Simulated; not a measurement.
# Relaxation around a Na vacancy in NaCl

A Na vacancy in NaCl, a crystal with space group Fm3̄m: neutral, in a supercell of 53 atoms whose total spin moment was set to 1 μB. The atoms were relaxed with PBEsol.

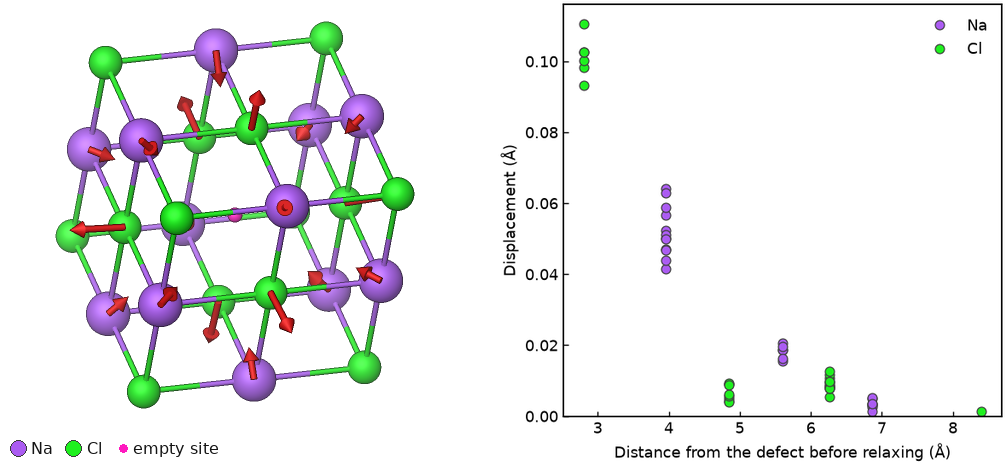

Left: the surroundings of the defect before relaxing, with arrows 14 times as long as the displacements. Right: how far each atom moves.

The nearest neighbours of the empty site are six Cl. Their distance from it grows from 2.80 to 2.90 Å on average. The largest displacement is 0.11 Å; beyond 5.9 Å, half the shortest distance between a defect and its periodic image, no atom moves by more than 0.02 Å.

Run time: 3.2 min on 4 threads of Intel Xeon Platinum 8559C (Emerald Rapids), shared host (relaxation of atoms, PBEsol, spin-polarised, Na26Cl27, 53 atoms, k-mesh 1×1×1, cutoff 420 eV).
